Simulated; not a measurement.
# CH₅GaO₂Si: a spread of methods and bases

Aim: run CH₅GaO₂Si under a spread of inputs, and see what each costs and gives.

Method: the settings change from run to run; program: unnamed code, Gaussian basis.

## 1. The molecule

The geometry comes from an earlier relaxation with PBE0-D4 in a triple-zeta def2 set; it is a stationary point, not always the lowest conformer.

SMILES `[OH][Ga]1[O]C[SiH2]1`, 10 atoms, charge 0, spin multiplicity 1.

Atoms are counted from 1 here; the program's logs count them from 0.

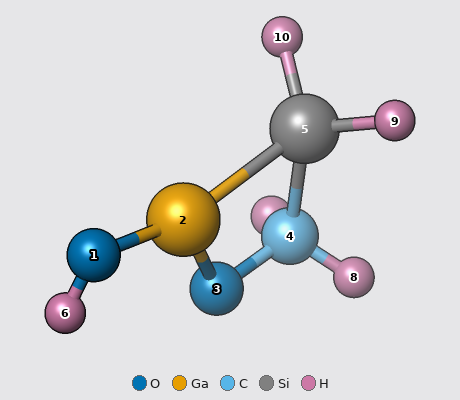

The structure; colours as in the key; atoms are numbered from 1 in the order of the file.

## 2. RPBE/STO-3G

This run has a grid of angular degree 11, D3(BJ) dispersion.

in.yaml reads:

```yaml
crystal:
  periodic: [false, false, false]
  atoms:
    - {symbol: O, position_ang: [-2.923272, 0.941807, -0.047588]}
    - {symbol: Ga, position_ang: [-1.194525, 0.547423, -0.000913]}
    - {symbol: O, position_ang: [-0.577478, -1.177640, -0.164899]}
    - {symbol: C, position_ang: [0.841444, -1.046611, -0.075378]}
    - {symbol: Si, position_ang: [1.155222, 0.837083, 0.157094]}
    - {symbol: H, position_ang: [-3.485495, 0.171262, -0.165139]}
    - {symbol: H, position_ang: [1.320823, -1.427931, -0.985333]}
    - {symbol: H, position_ang: [1.228655, -1.629329, 0.769442]}
    - {symbol: H, position_ang: [1.752895, 1.254327, 1.455528]}
    - {symbol: H, position_ang: [1.881732, 1.529618, -0.942814]}
basis:
  gaussian: {orbitals: STO-3G, final_grid: {core_spheres: 5, valence_spheres: 4, degree: 11}}
hamiltonian: {xc: {name: RPBE}, dispersion: d3bj}
output: {forces: true}
```

On the command line:

```sh
dft run in.yaml --threads 4 --pin off --events-out ev --progress --plain --max-ram 10444MiB
```

Log, cut to the lines that bear on the results:

```text
Functional definition: RPBE
  name "RPBE"
  cite "Hammer, Hansen & Nørskov, Phys. Rev. B 59, 7413 (1999) doi:10.1103/PhysRevB.59.7413"
  cite "Perdew, Burke & Ernzerhof, Phys. Rev. Lett. 77, 3865 (1996) doi:10.1103/PhysRevLett.77.3865"
[...]
568 factors; integrals over basis functions are off by at most 8.6e-5 eV
[...]
mean field -64690.23322700 eV, -2377.3222224773 hartree, gradient 2.2e-5 eV, S^2 0.000000; 4 other end points of the search recorded, 0 dependent functions left out
[...]
reference -64690.23328262 eV, -2377.3222245211 hartree; 36, 36 occupied and 11, 11 virtual orbitals, 568 factors
Total energy: -64691.68454818 eV, -2377.3755575470 hartree
Atom 0 at    -2.923272     0.941807    -0.047588 Å, force     6.332113     2.757032     0.650195 eV/Å
Atom 1 at    -1.194525     0.547423    -0.000913 Å, force    -2.470984     0.136228    -0.114985 eV/Å
Atom 2 at    -0.577478    -1.177640    -0.164899 Å, force    -3.132875     1.085579    -0.041241 eV/Å
Atom 3 at     0.841444    -1.046611    -0.075378 Å, force     2.236802     1.051931     0.238141 eV/Å
Atom 4 at     1.155222     0.837083     0.157094 Å, force    -1.228433     0.227996    -0.038288 eV/Å
Atom 5 at    -3.485495     0.171262    -0.165139 Å, force    -2.157153    -3.668094    -0.532639 eV/Å
Atom 6 at     1.320823    -1.427931    -0.985333 Å, force     0.447657    -0.425221    -0.694192 eV/Å
Atom 7 at     1.228655    -1.629329     0.769442 Å, force     0.377565    -0.575772     0.622949 eV/Å
Atom 8 at     1.752895     1.254327     1.455528 Å, force    -0.177570    -0.242258    -0.503735 eV/Å
Atom 9 at     1.881732     1.529618    -0.942814 Å, force    -0.227121    -0.347423     0.413794 eV/Å
Dipole moment:     0.054665    -0.131082    -0.012173 e Å
```

It took 0.55 s on 4 threads of Intel Xeon 6975P-C, shared host; peak memory 0.54 GiB.

Largest force 6.937 eV/Å, dipole 0.68 D.

## 3. RPA/6-31G

Options: charge -1, multiplicity 2, correlated electrons set to all.

Edit in.yaml of step 2 so:

```diff
@@ -14,4 +14,6 @@
 basis:
-  gaussian: {orbitals: STO-3G, final_grid: {core_spheres: 5, valence_spheres: 4, degree: 11}}
-hamiltonian: {xc: {name: RPBE}, dispersion: d3bj}
-output: {forces: true}
+  gaussian: {orbitals: 6-31G}
+total_charge: -1
+magnetization: {spin_polarized: true, initial_magnetization: 1}
+hamiltonian: {xc: {name: HF}}
+correlation: {method: rpa, electrons: all}
```

The command is unchanged.

Log:

```text
Functional definition: HF
  name "HF"
  cite "Fock, Z. Phys. 61, 126 (1930) doi:10.1007/BF01340294"
  parent pbe
  exchange = exact_x
  correlation = 0
836 factors; integrals over basis functions are off by at most 2.6e-4 eV
mean field evaluation 1: about -65363.8322 eV, gradient 2.3e1 eV
mean field evaluation 2: about -65363.8486 eV, gradient 2.3e1 eV
mean field evaluation 4: about -65366.7255 eV, gradient 2.2e0 eV
mean field evaluation 8: about -65366.8279 eV, gradient 1.7e-1 eV
mean field evaluation 16: about -65366.8307 eV, gradient 1.1e-2 eV
mean field evaluation 32: about -65367.2224 eV, gradient 1.4e-6 eV
mean field -65367.22242085 eV, -2402.2011164716 hartree, gradient 8.6e-6 eV, S^2 0.779274; 5 other end points of the search recorded, 0 dependent functions left out
reference -65367.22242085 eV, -2402.2011164716 hartree; 37, 36 occupied and 42, 43 virtual orbitals, 836 factors
Total energy: -65385.81583331 eV, -2402.8844117762 hartree
```

Wall time 1.8 s (4 threads of Intel Xeon 6975P-C, shared host); peak memory 0.54 GiB.

⟨S²⟩ 0.779.

## 4. wB97/def2-TZVPD

Edit in.yaml of step 3 so:

```diff
@@ -14,6 +14,4 @@
 basis:
-  gaussian: {orbitals: 6-31G}
-total_charge: -1
-magnetization: {spin_polarized: true, initial_magnetization: 1}
-hamiltonian: {xc: {name: HF}}
-correlation: {method: rpa, electrons: all}
+  gaussian: {orbitals: def2-TZVPD}
+hamiltonian: {xc: {name: wB97}}
+output: {forces: true}
```

Launched as before.

Log, cut to the lines that bear on the results:

```text
Functional definition: wB97
  name "wB97"
  cite "Chai & Head-Gordon, J. Chem. Phys. 128, 084106 (2008) doi:10.1063/1.2834918"
  cite "Becke, J. Chem. Phys. 107, 8554 (1997) doi:10.1063/1.475007"
[...]
  # The coefficients of nought are those of the uniform gas.
[...]
      + integral(e_c_pw_opposite_spin*poly(b97_u_opposite, 1, cos1, cos2, cos3, cos4))
1448 factors; their error is unknown
620 factors; integrals over basis functions are off by at most 3.3e-5 eV
[...]
mean field -65474.35607783 eV, -2406.1382057477 hartree, gradient 5.5e-5 eV, S^2 0.000000; 0 other end points of the search recorded, 0 dependent functions left out
[...]
reference -65474.35606169 eV, -2406.1382051545 hartree; 36, 36 occupied and 223, 223 virtual orbitals, 1448 factors
Total energy: -65474.35606169 eV, -2406.1382051545 hartree
Atom 0 at    -2.923272     0.941807    -0.047588 Å, force     0.086673    -0.044453    -0.000445 eV/Å
Atom 1 at    -1.194525     0.547423    -0.000913 Å, force     0.151331     0.053885     0.014122 eV/Å
Atom 2 at    -0.577478    -1.177640    -0.164899 Å, force    -0.264434     0.031117    -0.010508 eV/Å
Atom 3 at     0.841444    -1.046611    -0.075378 Å, force     0.346600     0.086638     0.027786 eV/Å
Atom 4 at     1.155222     0.837083     0.157094 Å, force    -0.097918     0.030268    -0.000833 eV/Å
Atom 5 at    -3.485495     0.171262    -0.165139 Å, force    -0.077185    -0.000780    -0.004237 eV/Å
Atom 6 at     1.320823    -1.427931    -0.985333 Å, force    -0.015455    -0.029466     0.001183 eV/Å
Atom 7 at     1.228655    -1.629329     0.769442 Å, force    -0.014874    -0.027846    -0.009261 eV/Å
Atom 8 at     1.752895     1.254327     1.455528 Å, force    -0.052913    -0.040499    -0.087566 eV/Å
Atom 9 at     1.881732     1.529618    -0.942814 Å, force    -0.061827    -0.058864     0.069758 eV/Å
Dipole moment:     0.276308     0.091849     0.024897 e Å
```

Run time: 5 s. Hardware: 4 threads of Intel Xeon 6975P-C, shared host; peak memory 0.73 GiB.

Largest force 0.358 eV/Å, dipole 1.40 D.

## 5. wB97X-V/pcseg-2

This run has multiplicity 3, a point charge of 0.50 e beside it.

Edit in.yaml of step 4 so:

```diff
@@ -14,4 +14,4 @@
 basis:
-  gaussian: {orbitals: def2-TZVPD}
-hamiltonian: {xc: {name: wB97}}
-output: {forces: true}
+  gaussian: {orbitals: pcseg-2, point_charges: [{charge: 0.50, position_ang: [6.056, -0.306, -0.491]}]}
+magnetization: {spin_polarized: true, initial_magnetization: 2}
+hamiltonian: {xc: {name: wB97X-V}}
```

The command is unchanged.

Log, cut to the lines that bear on the results:

```text
Functional definition: wB97X-V
  name "wB97X-V"
  cite "Mardirossian & Head-Gordon, Phys. Chem. Chem. Phys. 16, 9904 (2014) doi:10.1039/C3CP54374A"
  cite "Becke, J. Chem. Phys. 107, 8554 (1997) doi:10.1063/1.475007"
  cite "Vydrov & Van Voorhis, J. Chem. Phys. 133, 244103 (2010) doi:10.1063/1.3521275"
[...]
      + integral(e_c_pw_opposite_spin*poly(b97_u_opposite, cos0, cos1)) + vv10(b, c)
1374 factors; their error is unknown
320 factors; integrals over basis functions are off by at most 1.0e-5 eV
[...]
mean field -65459.96943988 eV, -2405.6095065548 hartree, gradient 2.6e-5 eV, S^2 2.011599; 6 other end points of the search recorded, 0 dependent functions left out
reference -65459.96943918 eV, -2405.6095065290 hartree; 37, 35 occupied and 200, 202 virtual orbitals, 1374 factors
Total energy: -65459.96943918 eV, -2405.6095065290 hartree
```

It took 31 s on 4 threads of Intel Xeon 6975P-C, shared host; peak memory 1.6 GiB.

⟨S²⟩ 2.012.

## 6. PBE/def2-TZVP

This run has a point charge of 0.50 e beside it, D4 dispersion.

Edit in.yaml of step 5 so:

```diff
@@ -14,4 +14,3 @@
 basis:
-  gaussian: {orbitals: pcseg-2, point_charges: [{charge: 0.50, position_ang: [6.056, -0.306, -0.491]}]}
-magnetization: {spin_polarized: true, initial_magnetization: 2}
-hamiltonian: {xc: {name: wB97X-V}}
+  gaussian: {orbitals: def2-TZVP, point_charges: [{charge: 0.50, position_ang: [6.802, 0.339, -0.112]}]}
+hamiltonian: {xc: {name: PBE}, dispersion: d4}
```

The command is unchanged.

Log:

```text
Functional definition: PBE
  name "PBE"
  cite "Perdew, Burke & Ernzerhof, Phys. Rev. Lett. 77, 3865 (1996) doi:10.1103/PhysRevLett.77.3865"
  parent pbe
  parameter kappa = 0.804
  parameter beta = 0.06672455060314922
  exchange = pbe_x(kappa = kappa, mu = beta*pi^2/3)
  correlation = pbe_c(beta = beta)
1322 factors; their error is unknown
mean field evaluation 1: about -65435.6985 eV, gradient 1.0e2 eV
mean field evaluation 2: about -65259.1272 eV, gradient 2.6e2 eV
mean field evaluation 4: about -65451.5788 eV, gradient 3.5e1 eV
mean field evaluation 8: about -65453.6259 eV, gradient 6.7e-1 eV
mean field evaluation 16: about -65453.5990 eV, gradient 5.9e-4 eV
mean field -65453.59903780 eV, -2405.3753985962 hartree, gradient 5.9e-5 eV, S^2 0.000000; 0 other end points of the search recorded, 0 dependent functions left out
reference -65453.59908437 eV, -2405.3754003076 hartree; 36, 36 occupied and 172, 172 virtual orbitals, 1322 factors
Total energy: -65453.83294007 eV, -2405.3839943462 hartree
```

It took 1 s on 4 threads of Intel Xeon 6975P-C, shared host; peak memory 0.54 GiB.

[end of part 1 of 2]
